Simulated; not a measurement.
**Run report: La3GdB6C4, single-point calculation**

La3GdB6C4 (14 atoms in the cell), computed with DFT, PBE, plane waves, PAW, spin-polarised.

The structure derives from a Materials Project entry. Figures and captions count atoms from 1; the log counts them from 0 in places.

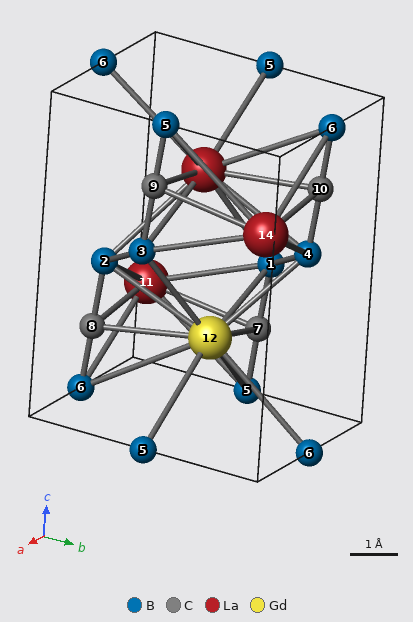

**Figure 1.** The structure as given in the input (ball-and-stick view of the cell of the calculation, seen slightly off an axis; atoms are numbered from 1 in the order of the input). An atom can appear more than once, as a periodic image.

**The input**
```yaml
crystal:
  lattice:
    - [3.5336818015, -0.0091235517, -3.9567436668]
    - [3.533661749, 0.009887738, 3.9567257113]
    - [-1.7675799428, -6.8755495474, -0.016570284]
  atoms:
    - { symbol: B, position: [0.112576843, 0.6127918212, 0.4302319064] }
    - { symbol: B, position: [0.6134914433, 0.1123354696, 0.4302481521] }
    - { symbol: B, position: [0.8841150373, 0.387029361, 0.5656746519] }
    - { symbol: B, position: [0.3860260502, 0.884983748, 0.5657074178] }
    - { symbol: B, position: [-0.0023275734, 0.4992980209, -0.0020245095] }
    - { symbol: B, position: [0.499229968, -0.0005732152, -0.0020487772] }
    - { symbol: C, position: [0.0563514552, 0.5527788291, 0.2083648257] }
    - { symbol: C, position: [0.5551579758, 0.0546069649, 0.2084090136] }
    - { symbol: C, position: [0.9424156746, 0.4449208843, 0.78802861] }
    - { symbol: C, position: [0.4426057202, 0.9445003202, 0.7879997856] }
    - { symbol: La, position: [0.0670521572, 0.0647887626, 0.257730887] }
    - { symbol: Gd, position: [0.5726488971, 0.5705334522, 0.2789574079], spin: 7.0 }
    - { symbol: La, position: [0.4318082521, 0.4340928336, 0.7424882718] }
    - { symbol: La, position: [0.9301069688, 0.9324748655, 0.7341421425] }
basis:
  ecutwfc: 420
kpoints:
  mp_grid: { grid: [4, 4, 4] }
hamiltonian:
  xc: pbe
scf:
  occupations: { method: gaussian, width: 0.05 }
  lower_state_search: "off"
output:
  forces: true
  eigenvalues: true
  stress: true
magnetization:
  spin_polarized: true
accuracy: low
```

Command:
```bash
dft run input.yaml --threads 8 --pin off --max-ram 14336MiB --backend cpu --events-out ev --progress --plain --runs-dir out
```

**Output**
```
Engine: dft, aarch64-unknown-linux-gnu
Pseudopotentials: kind: paw
Pseudopotential: B, paw, valence charge 3, recommended cutoff 420 eV (normal), B.paw
Pseudopotential: C, paw, valence charge 4, recommended cutoff 420 eV (normal), C.paw
Pseudopotential: La, paw, valence charge 11, recommended cutoff 420 eV (normal), La.paw
Pseudopotential: Gd, paw, valence charge 18, recommended cutoff 420 eV (normal), Gd.paw
Functional definition: PBE
  parameter kappa = 0.804
  parameter beta = 0.06672455060314922
  exchange = pbe_x(kappa = kappa, mu = beta*pi^2/3)
  correlation = pbe_c(beta = beta)
Crystal: 14 atoms, lattice volume = 192.259 Å³
Basis set: ecut = 420 eV, 3739 PW (Γ), exchange–correlation on 72×72×96 points (8 copies of the dense FFT grid, shifted against one another)
Bands: 60, of which v1, the nominal top of the filled ones, is band 43 counted from 1 (42 counted from 0)
Symmetry: 1 space group operations
Space group: P1 (ITA 1), of the structure as read, at distance tolerance 5.8e-5 Å
Magnetic group: BNS 1.1 (UNI 1), of the structure as read, at distance tolerance 5.8e-5 Å
k-points: 36 of 64 (time reversal used)
Non-local potential: B, projectors of the file, l = 0: 2, l = 1: 2, l = 2: 1
Non-local potential: C, projectors of the file, l = 0: 2, l = 1: 2, l = 2: 1
Non-local potential: La, projectors of the file, l = 0: 3, l = 1: 2, l = 2: 2, l = 3: 3
Non-local potential: Gd, projectors of the file, l = 0: 3, l = 1: 2, l = 2: 2, l = 3: 3
PAW form: soft (Blöchl's): semilocal exchange-correlation on the pseudo side does not see the compensation charge
PAW one-centre angular grid: B, 110 points (default); XC on 64 Gauss nodes
PAW one-centre angular grid: C, 110 points (default); XC on 64 Gauss nodes
PAW one-centre angular grid: La, 590 points (default); XC on 64 Gauss nodes
PAW one-centre angular grid: Gd, 590 points (default); XC on 64 Gauss nodes
Initial density: superposition of atomic densities (chi_scale 0.1, normalization cell, long waves kept (reshape's long-wave potential 0.06 eV rms))
Starting moments: Σ|m| = 7 μB on 1 of 14 sites
Initial wavefunctions: pseudopotential atomic-orbital guess
Functional: x = pbe(κ = 0.804, μ = 0.2195149727645171), c = pbe(β = 0.06672455060314922)
SCF iter   1: F=—  HF=-30029.936411 eV  |F-HF|=—  |Δ(HF+E_count)|=         —  Δρ=1.27e-1 (↑9.83e-2 ↓1.27e-1)  dr2=2.48e1  dr2_m=2.00e1  M=7.238 μB ∫|m|=7.391 μB  β_m=1.00  ethr=3.10e-3  ⟨swp⟩=5.8  Hψ=18011  notcnv=0  defer=40
preconditioner: auto → Kerker (q_TF=auto, 2.381 Å⁻¹)  [metal: Δε(μ)=0.013 eV  Ē_g=11.243 eV  σ=0.050 eV  W_gap=0.15  n_scr=38 (ndim 8)  ℏωp=23.5 eV  f_vac=0.000  D(μ)=3.33/eV (n_scr^D=16)]
spin=Collinear: Kerker preconditioning applied to the charge; magnetization (m = ρ↑ − ρ↓) channel mixes plain (no charge-response kernel on spin).
SCF iter   2: F=—  HF=-30023.807085 eV  |F-HF|=—  |Δ(HF+E_count)|=    6.13e0  Δρ=2.55e-2 (↑2.51e-2 ↓2.55e-2)  dr2=1.17e1  dr2_m=9.24e-2  M=7.017 μB ∫|m|=7.167 μB  β_m=0.30  ethr=3.10e-3  ⟨swp⟩=3.5  Hψ=9184  notcnv=0  defer=726
SCF iter   3: F=—  HF=-30024.835923 eV  |F-HF|=—  |Δ(HF+E_count)|=    1.03e0  Δρ=1.53e-2 (↑1.06e-2 ↓1.53e-2)  dr2=3.16e0  dr2_m=6.93e-2  M=7.240 μB ∫|m|=7.405 μB  β_m=1.00  ethr=3.10e-3  ⟨swp⟩=3.9  Hψ=8037  notcnv=0  defer=730
SCF iter   4: F=—  HF=-30025.721350 eV  |F-HF|=—  |Δ(HF+E_count)|=   8.85e-1  Δρ=7.62e-3 (↑7.33e-3 ↓7.62e-3)  dr2=1.14e0  dr2_m=3.67e-3  M=7.230 μB ∫|m|=7.375 μB  β_m=0.30  ethr=3.10e-3  ⟨swp⟩=3.6  Hψ=7414  notcnv=0  defer=738
SCF iter   5: F=—  HF=-30026.383915 eV  |F-HF|=—  |Δ(HF+E_count)|=   6.63e-1  Δρ=3.28e-3 (↑3.14e-3 ↓3.28e-3)  dr2=1.29e-1  dr2_m=1.99e-3  M=7.237 μB ∫|m|=7.416 μB  β_m=1.00  ethr=1.34e-3  ⟨swp⟩=3.6  Hψ=7712  notcnv=0  defer=724
SCF iter   6: F=—  HF=-30026.787992 eV  |F-HF|=—  |Δ(HF+E_count)|=   4.04e-1  Δρ=2.71e-3 (↑2.71e-3 ↓2.37e-3)  dr2=4.34e-2  dr2_m=7.12e-4  M=7.307 μB ∫|m|=7.476 μB  β_m=1.00  ethr=1.52e-4  ⟨swp⟩=2.7  Hψ=7583  notcnv=0  defer=722
SCF iter   7: F=—  HF=-30026.967951 eV  |F-HF|=—  |Δ(HF+E_count)|=   1.80e-1  Δρ=1.16e-3 (↑8.59e-4 ↓1.16e-3)  dr2=3.79e-3  dr2_m=1.20e-3  M=7.371 μB ∫|m|=7.533 μB  β_m=1.00  ethr=5.11e-5  ⟨swp⟩=2.6  Hψ=8046  notcnv=0  defer=713
SCF iter   8: F=—  HF=-30027.052811 eV  |F-HF|=—  |Δ(HF+E_count)|=   8.49e-2  Δρ=5.78e-4 (↑5.19e-4 ↓5.78e-4)  dr2=1.87e-3  dr2_m=9.75e-5  M=7.415 μB ∫|m|=7.571 μB  β_m=1.00  ethr=4.46e-6  ⟨swp⟩=2.0  Hψ=7235  notcnv=0  defer=713
SCF iter   9: F=—  HF=-30027.101861 eV  |F-HF|=—  |Δ(HF+E_count)|=   4.90e-2  Δρ=4.11e-4 (↑2.59e-4 ↓4.11e-4)  dr2=9.09e-4  dr2_m=3.75e-5  M=7.439 μB ∫|m|=7.593 μB  β_m=0.30  ethr=2.20e-6  ⟨swp⟩=2.0  Hψ=6748  notcnv=0  defer=713
Mixer restart at iter 9: flushing history
spin-set hold released at iteration 9 (site moments contracting): the magnetisation degrees of freedom join the quasi-Newton model from the next iteration; the mixer history was flushed
SCF iter  10: F=—  HF=-30027.127044 eV  |F-HF|=—  |Δ(HF+E_count)|=   2.52e-2  Δρ=3.35e-4 (↑2.13e-4 ↓3.35e-4)  dr2=6.35e-4  dr2_m=3.19e-5  M=7.445 μB ∫|m|=7.597 μB  β_m=0.65  ethr=1.07e-6  ⟨swp⟩=2.1  Hψ=6622  notcnv=0  defer=713
SCF iter  11: F=—  HF=-30027.152497 eV  |F-HF|=—  |Δ(HF+E_count)|=   2.55e-2  Δρ=2.59e-4 (↑1.96e-4 ↓2.59e-4)  dr2=4.83e-4  dr2_m=1.32e-5  M=7.468 μB ∫|m|=7.616 μB  β_m=0.66  ethr=7.47e-7  ⟨swp⟩=2.3  Hψ=7035  notcnv=0  defer=713
SCF iter  12: F=—  HF=-30027.152495 eV  |F-HF|=—  |Δ(HF+E_count)|=   1.70e-6  Δρ=2.24e-4 (↑6.93e-5 ↓2.24e-4)  dr2=1.56e-4  dr2_m=1.41e-5  M=7.464 μB ∫|m|=7.613 μB  β_m=0.53  ethr=5.68e-7  ⟨swp⟩=2.1  Hψ=7009  notcnv=0  defer=713
SCF iter  13: F=—  HF=-30027.152431 eV  |F-HF|=—  |Δ(HF+E_count)|=   6.42e-5  Δρ=6.08e-5 (↑6.08e-5 ↓3.82e-5)  dr2=1.80e-5  dr2_m=2.18e-6  M=7.468 μB ∫|m|=7.617 μB  β_m=0.64  ethr=1.84e-7  ⟨swp⟩=2.0  Hψ=6976  notcnv=0  defer=713
SCF iter  14: F=—  HF=-30027.152455 eV  |F-HF|=—  |Δ(HF+E_count)|=   2.38e-5  Δρ=3.14e-5 (↑2.08e-5 ↓3.14e-5)  dr2=4.15e-6  dr2_m=6.69e-7  M=7.470 μB ∫|m|=7.618 μB  β_m=0.82  ethr=2.12e-8  ⟨swp⟩=2.0  Hψ=7220  notcnv=0  defer=713
SCF iter  15: F=—  HF=-30027.152457 eV  |F-HF|=—  |Δ(HF+E_count)|=   2.26e-6  Δρ=8.24e-6 (↑8.24e-6 ↓5.90e-6)  dr2=5.63e-7  dr2_m=4.08e-8  M=7.472 μB ∫|m|=7.620 μB  β_m=0.84  ethr=4.88e-9  ⟨swp⟩=2.0  Hψ=6689  notcnv=0  defer=713
SCF iter  16: F=—  HF=-30027.152457 eV  |F-HF|=—  |Δ(HF+E_count)|=   1.84e-7  Δρ=5.72e-6 (↑3.12e-6 ↓5.72e-6)  dr2=1.00e-7  dr2_m=2.03e-8  M=7.473 μB ∫|m|=7.621 μB  β_m=0.92  ethr=1.18e-10  ⟨swp⟩=20.7  Hψ=32329  notcnv=0
SCF iter  17: F=-30027.152458 eV  HF=-30027.152458 eV  |F-HF|=1.08e-8  |Δ(HF+E_count)|=   8.57e-8  Δρ=1.66e-6 (↑1.66e-6 ↓1.53e-6)  dr2=2.20e-8  dr2_m=2.00e-9  M=7.473 μB ∫|m|=7.621 μB  ethr=1.18e-10  ⟨swp⟩=5.1  Hψ=15328  notcnv=0
SCF 1 converged in 17 iterations: F = -30027.152458 eV  dr2 = 2.20e-8
  greatest PAW one-centre occupation: 0.999 electrons in one spin orbital (limit 2), on the Gd atom at site 11 (counted from 0), in its partial waves of l = 0
```

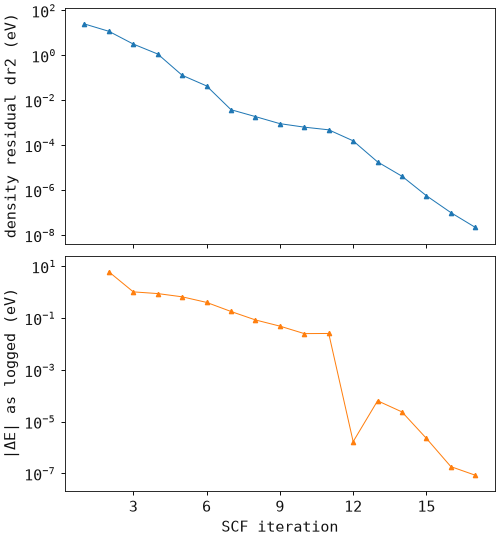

**Figure 2.** Convergence of the self-consistent field: density residual dr2 and size of the energy change against the SCF iteration. The residual falls at every step.

```
SCF converged after 17 iterations
Magnetization: 7.4731 μB (46.2365 up, 38.7635 down)
Absolute magnetization: 7.6236 μB (∫|ρ↑−ρ↓|, with the PAW one-centre terms)
Spin contamination: 0.1222 ħ² per cell (⟨S²⟩ above its minimum at these occupations)
Per-site moments (μB) at R_I (Å): [(-0.0031400468609815895, 0.6292822662319248), (-0.0030354304245631095, 0.6292051257565827), (-0.0032823677238549807, 0.6306610025678715), (-0.0032469341450991804, 0.6304768499979012), (0.002728077483865706, 0.595474934054597), (0.0026432760079823665, 0.5955367698749399), (-0.008266693079657127, 0.5968691618300364), (-0.008259370534719968, 0.5969447895556881), (0.003672713968490117, 0.595474934054597), (0.00400858604057582, 0.5955367698749399), (0.01694118715298232, 1.1022351327582152), (6.938067968593684, 1.107908625507649), (0.03415589455010216, 1.0992886497613226), (0.02058281666384567, 1.1022661411119894)]
Free energy (F): -30027.152458 eV
Harris-Foulkes:  -30027.152458 eV  (|F-HF|=1.08e-8)
Internal energy: -30027.144076 eV  (E = F + TS)
E sigma→0 (E₀):  -30027.148267 eV
Entropy (-TS):   -0.008381 eV (-0.599 meV/atom)
Fermi energy:    11.923352 eV
--- Per-component energies (eV) ---
  E_band       = 52.955185
  E_kinetic    = 1631.091914
  E_local      = -3614.328047  (includes V_loc(G=0)·N_el)
  E_nonlocal   = 753.890132
  E_hartree    = 1392.829908
  E_xc         = -1038.961134
  E_vxc        = -1166.271506  (∫ρ·V_xc dr)
  E_paw        = -23567.404655  (= ΣΔE_a)
  E_vpaw       = -337.093179  (= ΣTr[D̂ρ^β])
  E_aug_tail   = 0.000012  (compensation charges beyond the density's cutoff)
  E_ewald      = -5584.262206
  E_smearing   = -0.008381  (= −TS)
  E_closure    = 0.000000  (closes the sum)
  Σ components = -30027.152458   (vs F -30027.152458, Δ=0.00e0)
--- Forces (eV/Å), atoms counted from 1 ---
  atom   1  B     -0.01429214    -0.01100184     0.00235378
  atom   2  B     -0.01308037    -0.00893324    -0.00356653
  atom   3  B      0.01130193     0.00729377    -0.00908100
  atom   4  B      0.01047593     0.01849402     0.00970610
  atom   5  B     -0.00446680    -0.01350318     0.00439184
  atom   6  B     -0.00601947    -0.01676854    -0.00691144
  atom   7  C      0.02057444     0.00198427    -0.00811605
  atom   8  C      0.01502102     0.01240821     0.01118179
  atom   9  C     -0.00860284     0.01969074     0.00144272
  atom  10  C     -0.00403343     0.00641908     0.00014650
  atom  11  La     0.00840008    -0.00501969    -0.00096620
  atom  12  Gd     0.01928400    -0.00376049    -0.00038543
  atom  13  La    -0.01829385     0.00000739     0.00081315
  atom  14  La    -0.01626981    -0.00736438    -0.00100710
  max |Σ_I F_I| component: 5.39e-5 eV/Å
--- Stress (GPa, compression-positive) ---
       -0.081561       0.038475      -0.000875
        0.038475      -0.076735       0.003922
       -0.000875       0.003922      -0.021912
  P = ⅓ Tr σ = -0.0601 GPa (-0.601 kbar)
--- Band table (eV; the first three rows and the last of 72) ---
  k-point 0 ↑: bands = ["-32.7839", "-20.0040", "-19.8693", "-19.7878", "-10.3400", "-10.2801", "-10.2729", "-4.6348", "-4.3975", "-4.1758", "-3.9727", "-3.9513", "-3.6961", "-3.6641", "-3.3583", "-3.2986", "-1.2012", "-0.8433", "-0.2767", "-0.1815", "3.0454", "3.7981", "4.6897", "5.5094", "7.1679", "7.3987", "7.5961", "7.6046", "7.6279", "7.7063", "7.7154", "7.7164", "7.7746", "7.8167", "8.1250", "8.2894", "9.0149", "9.2928", "9.5312", "9.8693", "9.9222", "10.2322", "10.5511", "11.0161", "11.1165", "11.2433", "11.2962", "12.5613", "13.2861", "13.8141", "13.9804", "14.0641", "14.4526", "14.5080", "14.5775", "14.7169", "14.7707", "14.9592", "14.9740", "14.9834"]
  k-point 1 ↑: bands = ["-32.7839", "-19.9962", "-19.8767", "-19.7888", "-10.3401", "-10.2767", "-10.2728", "-4.6260", "-4.2979", "-4.1744", "-3.9770", "-3.9424", "-3.7234", "-3.7074", "-3.4605", "-3.2948", "-1.0688", "-0.8489", "-0.3364", "-0.2678", "3.3339", "3.7285", "4.7974", "4.9418", "7.3143", "7.5797", "7.6129", "7.6254", "7.6389", "7.7071", "7.7141", "7.7185", "7.8172", "7.8482", "8.1360", "8.2845", "8.9820", "9.0320", "9.7166", "9.8428", "10.0649", "10.2401", "10.9192", "11.0998", "11.1246", "11.3297", "11.4423", "11.9541", "13.2247", "13.5668", "13.7509", "14.1704", "14.2046", "14.4662", "14.6849", "14.7188", "14.8044", "14.9434", "15.0017", "15.0334"]
  k-point 2 ↑: bands = ["-32.7839", "-19.9871", "-19.8854", "-19.7897", "-10.3401", "-10.2734", "-10.2728", "-4.6188", "-4.1731", "-4.0844", "-4.0236", "-3.9325", "-3.8814", "-3.7203", "-3.5300", "-3.2913", "-0.8582", "-0.8536", "-0.5682", "-0.2600", "3.6760", "3.9527", "4.1540", "4.8835", "7.2343", "7.5859", "7.6137", "7.6895", "7.7069", "7.7097", "7.7185", "7.7262", "7.8257", "8.1058", "8.1635", "8.2844", "8.9233", "8.9474", "9.6424", "9.9610", "10.1145", "10.7021", "10.9272", "10.9644", "11.1814", "11.2779", "11.6583", "11.7869", "12.9047", "13.2675", "14.0223", "14.0460", "14.1433", "14.1996", "14.6806", "14.7411", "14.8458", "14.9304", "15.0027", "15.0320"]
  k-point 35 ↓: bands = ["-29.6952", "-19.9115", "-19.8691", "-19.8088", "-8.2045", "-8.1324", "-7.9965", "-5.0873", "-4.9761", "-4.2316", "-4.1647", "-3.9031", "-3.8314", "-3.5458", "-3.4045", "-3.1494", "0.3797", "0.4288", "1.1071", "1.2547", "3.4432", "3.5141", "4.1615", "4.6080", "6.2744", "6.5324", "7.1049", "7.3128", "7.7030", "7.7045", "8.2719", "8.2909", "8.9883", "9.8107", "9.9269", "11.1734", "11.2774", "11.6799", "11.8475", "12.1040", "12.7986", "12.8483", "12.8505", "12.8971", "12.9449", "12.9699", "13.0458", "13.5018", "13.6096", "13.9214", "14.2767", "14.4278", "14.4946", "14.6814", "14.6942", "14.7139", "14.8194", "14.8261", "14.8768", "14.9656"]
```

**Results in brief**

| quantity | value |
| --- | --- |
| outcome | converged |
| electrons treated | 85 |
| free energy | −30027.1525 eV |
| Fermi energy | 11.923 eV |
| gap on the k-point mesh | none (metallic) |
| net moment of the cell | 7.47 μB |
| integrated absolute moment | 7.62 μB |
| largest force (length of the vector) | 0.023 eV/Å |
| hardware | 8 threads of Arm Neoverse V2, 24 GiB of memory available, shared host |
| wall time | 24 s (CPU time 3 min) |
| peak memory | 1.1 GiB |

**Notes**

Settings chosen away from the usual ones: accuracy set to low. These settings are looser than, or depart from, a standard set-up, so the numbers are not reference values for this system. The input asks for low accuracy.
